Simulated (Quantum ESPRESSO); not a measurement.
# InAs (F-43m): the LO frequency by hand

Aim: work out the LO frequency and the static dielectric constant of InAs (F-43m) from one linear-response run, then check them.

Main program and level: Quantum ESPRESSO 7.5; DFT LDA, scalar-relativistic, plane waves, PseudoDojo norm-conserving pseudopotentials.

The database entry behind the starting cell differs from later determinations by our own check (about 0.4 % short), so it need not match the best structure at ambient conditions.

## (1) Set-up

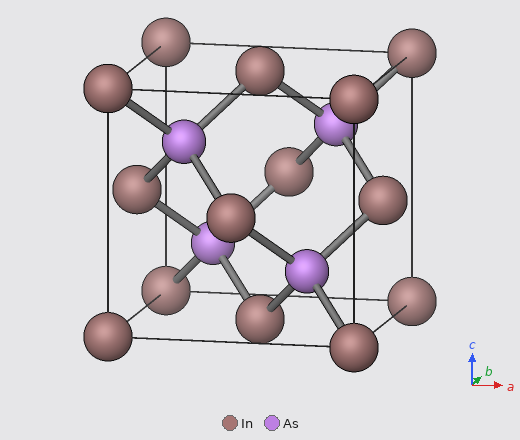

Start, viewed slightly off an axis; indium brown, arsenic purple. This picture shows the conventional cell, with its axes. Bonds to atoms that aren't drawn are left out. Some periodic images of atoms are drawn too.

This is the cell after its relaxation at this level of theory, not the database cell from which that began.

## (2) What the response run gave

A linear-response run on the relaxed cell, with the response to an electric field; only its zone-centre results are used. Cutoff 88 Ry, k mesh 8×8×8 with shifts.

What it wrote:

```text
[banners, grids, parts of the stress and lines that vanish by symmetry left out]
Program PHONON v.7.5
     Reading xml data from directory:

[...]
Exchange-correlation= PW
                           (   1   4   0   0   0   0   0)
[...]
(   3 q-points):
[...]
kinetic-energy cut-off    =      88.0000  Ry
     charge density cut-off    =     352.0000  Ry
     convergence threshold     =      1.0E-18
[...]
Exchange-correlation= PW
                           (   1   4   0   0   0   0   0)
[...]
q = (   0.0000000   0.0000000   0.0000000 )
     25 Sym.Ops. (with q -> -q+G )
     G cutoff = 1154.9003  (  40857 G-vectors)     FFT grid: ( 50, 50, 50)
     number of k points=    60
[...]
Mode symmetry, T_d (-43m)  point group:
[...]
Dielectric constant
[...]
End of electric fields calculation
          Dielectric constant in cartesian axis
          (      17.555501698      -0.000000000      -0.000000000 )
          (      -0.000000000      17.555501698       0.000000000 )
          (      -0.000000000      -0.000000000      17.555501698 )
          Effective charges (d Force / dE) in cartesian axis without acoustic sum rule applied (asr)
           atom    1  In    Mean Z*:        2.52442
      Ex  (        2.52442       -0.00000        0.00000 )
      Ey  (       -0.00000        2.52442        0.00000 )
      Ez  (        0.00000        0.00000        2.52442 )
           atom    2  As    Mean Z*:       -2.53335
      Ex  (       -2.53335        0.00000        0.00000 )
      Ey  (        0.00000       -2.53335        0.00000 )
      Ez  (       -0.00000       -0.00000       -2.53335 )
          Effective charges Sum: Mean:       -0.00893
[...]
Effective charges (d Force / dE) in cartesian axis with asr applied:
           atom    1  In    Mean Z*:        2.52889
[...]
atom    2  As    Mean Z*:       -2.52889
[...]
Representation #   1 modes #   1   2   3
[...]
End of self-consistent calculation
     Convergence has been achieved
     Representation #   2 modes #   4   5   6
[...]
End of self-consistent calculation
     Convergence has been achieved
[...]
Dielectric constant in cartesian axis
          (      17.555501698      -0.000000000      -0.000000000 )
          (      -0.000000000      17.555501698       0.000000000 )
          (      -0.000000000      -0.000000000      17.555501698 )
          Effective charges (d Force / dE) in cartesian axis without acoustic sum rule applied (asr)
           atom    1  In    Mean Z*:        2.52442
[...]
q = (    0.000000000   0.000000000   0.000000000 )
[...]
freq (    1) =      -0.033461 [THz] =      -1.116145 [cm-1]
     freq (    2) =      -0.033461 [THz] =      -1.116145 [cm-1]
     freq (    3) =      -0.033461 [THz] =      -1.116145 [cm-1]
     freq (    4) =       6.467983 [THz] =     215.748677 [cm-1]
     freq (    5) =       6.467983 [THz] =     215.748677 [cm-1]
     freq (    6) =       6.467983 [THz] =     215.748677 [cm-1]
[...]
Mode symmetry, T_d (-43m)  point group:
     freq (   1-   3) =         -1.1  [cm-1]   --> T_2  G_15 P_4   I+R
     freq (   4-   6) =        215.7  [cm-1]   --> T_2  G_15 P_4   I+R
[...]
Mode symmetry, C_3v (3m)   point group:
[...]
Representation #   1 mode #   1
[...]
End of self-consistent calculation
     Convergence has been achieved
     Representation #   2 mode #   2
[...]
End of self-consistent calculation
     Convergence has been achieved
     Representation #   3 modes #   3   4
[...]
Convergence has been achieved
     Representation #   4 modes #   5   6
[...]
Convergence has been achieved
[...]
q = (    0.500000000  -0.500000000   0.500000000 )
[...]
freq (    1) =       1.251222 [THz] =      41.736276 [cm-1]
     freq (    2) =       1.251222 [THz] =      41.736276 [cm-1]
     freq (    3) =       4.531172 [THz] =     151.143642 [cm-1]
     freq (    4) =       6.172786 [THz] =     205.901968 [cm-1]
     freq (    5) =       6.464673 [THz] =     215.638294 [cm-1]
     freq (    6) =       6.464673 [THz] =     215.638294 [cm-1]
[...]
Mode symmetry, C_3v (3m)   point group:
     freq (   1-   2) =         41.7  [cm-1]   --> E    L_3
     freq (   3-   3) =        151.1  [cm-1]   --> A_1  L_1
     freq (   4-   4) =        205.9  [cm-1]   --> A_1  L_1
     freq (   5-   6) =        215.6  [cm-1]   --> E    L_3
[...]
Mode symmetry, D_2d (-42m) point group:
[...]
Representation #   1 mode #   1
[...]
Convergence has been achieved
     Representation #   2 mode #   2
[...]
Convergence has been achieved
     Representation #   3 modes #   3   4
[...]
End of self-consistent calculation
     Convergence has been achieved
     Representation #   4 modes #   5   6
[...]
End of self-consistent calculation
     Convergence has been achieved
[...]
q = (    0.000000000  -1.000000000   0.000000000 )
[...]
freq (    1) =       1.506838 [THz] =      50.262689 [cm-1]
     freq (    2) =       1.506838 [THz] =      50.262689 [cm-1]
     freq (    3) =       5.049290 [THz] =     168.426196 [cm-1]
     freq (    4) =       5.922220 [THz] =     197.543981 [cm-1]
     freq (    5) =       6.477608 [THz] =     216.069756 [cm-1]
     freq (    6) =       6.477608 [THz] =     216.069756 [cm-1]
[...]
Mode symmetry, D_2d (-42m) point group:
     freq (   1-   2) =         50.3  [cm-1]   --> E    X_5  W_3
     freq (   3-   3) =        168.4  [cm-1]   --> B_2  X_3  W_2
     freq (   4-   4) =        197.5  [cm-1]   --> A_1  X_1  W_1
     freq (   5-   6) =        216.1  [cm-1]   --> E    X_5  W_3

   JOB DONE.
```

```tsv
quantity	value
cell volume Ω (Å³)	54.612
mass of In (u)	114.818
mass of As (u)	74.922
Born charge of In, raw (e)	2.524
Born charge of As, raw (e)	-2.533
ε∞	17.555
ω(TO) after the sum rule (cm⁻¹)	215.8
```

## (3) The calculation

The charges must sum to zero over the cell; taking off their mean, -0.004 e, leaves Z* = 2.529 e on In. In the polar mode In moves against As, so the reduced mass is μ = 114.82 × 74.92 / 189.74 = 45.338 u.

A longitudinal wave builds up a field that adds to the restoring force: ω(LO)² = ω(TO)² + 4π Z*² / (μ Ω ε∞), in Hartree atomic units. With μ = 82645 electron masses and Ω = 368.54 bohr³ the second term is 1.5030e-07 Ha², or 7240 cm⁻² (1 Ha = 219474.6 cm⁻¹).

So ω(LO) = √(46548 + 7240) = 231.9 cm⁻¹, and by the Lyddane-Sachs-Teller relation ε₀ = ε∞ (ω(LO)/ω(TO))² = 20.29.

## (4) Check against the program

The analysis program adds the same non-analytic term to the full matrix, here for q along (1 0 0).

What it wrote:

```text
[banner, memory and clock lines left out]
Program DYNMAT v.7.5

     Reading Dynamical Matrix from file x.dyn1
     ...Force constants read
     ...epsilon and Z* read

     Polarizability (A^3 units)
     multiply by 0.153410 for Clausius-Mossotti correction
        71.947921   -0.000000   -0.000000
        -0.000000   71.947921   -0.000000
        -0.000000    0.000000   71.947921

     IR activities are in (D/A)^2/amu units

# mode   [cm-1]    [THz]      IR
    1     -0.00   -0.0000    0.0000
    2     -0.00   -0.0000    0.0000
    3      0.00    0.0000    0.0000
    4    215.75    6.4681    3.2544
    5    215.75    6.4681    3.2544
    6    231.92    6.9529    3.2544
```

ε₀ comes from the program's run without a direction of q.

```tsv
quantity	by hand	program
ω(LO) (cm⁻¹)	231.9	231.9
ε₀	20.29	20.29
```

## (5) Outcome

```yaml
to_mode: 215.8 cm⁻¹
lo_mode: 231.9 cm⁻¹
static_dielectric_constant: 20.29
```

What this shows: The LO mode of InAs (F-43m) lies at 232 cm⁻¹, 16 cm⁻¹ above the TO mode; the formula meets the program within 0.1 cm⁻¹, as it must for a cubic crystal with one polar mode. ω(LO)² − ω(TO)² goes with Z*²/ε∞: an error of 5 % in ε∞ would move the LO mode by 0.7 cm⁻¹, and semilocal functionals tend to overestimate ε∞. These are harmonic values at zero temperature, at the volume of this functional, for the structure held cubic; stability elsewhere in the zone is no part of this calculation.

Measured cost of this study's runs, whether or not they are used above (LDA, InAs, 2 atoms, k-mesh 8×8×8, cutoff 88 Ry), on shared hosts:

| program | run | q-mesh | hardware | runs | wall time |
| --- | --- | --- | --- | --- | --- |
| Quantum ESPRESSO's pw.x | SCF | – | 4 MPI ranks of Intel Xeon Platinum 8375C at 2.90GHz (Ice Lake) | 1 | 27 s |
| Quantum ESPRESSO's ph.x | phonons by linear response | 2×2×2 | 4 MPI ranks of Intel Xeon Platinum 8375C at 2.90GHz (Ice Lake) | 1 | 58 min |
| Quantum ESPRESSO's dynmat.x | zone-centre modes, IR and Raman | – | 1 thread of Intel Xeon Platinum 8375C at 2.90GHz (Ice Lake) | 2 | 0.57 to 0.6 s each |

Each time is that of one step. Some steps read the files of earlier runs, which need not all be listed here.

[Host names and launcher messages were left out of these logs when they were recorded.]

[Logs are printed without paths, hosts, clocks, repeated set-up lines and the standing remarks that a program may print on its own settings, such as how far it seeks lower states.]

[Hosts, paths, dates, database ids (printed as entryN), source tags and the programs' standing remarks are cut or masked in the printed files.]
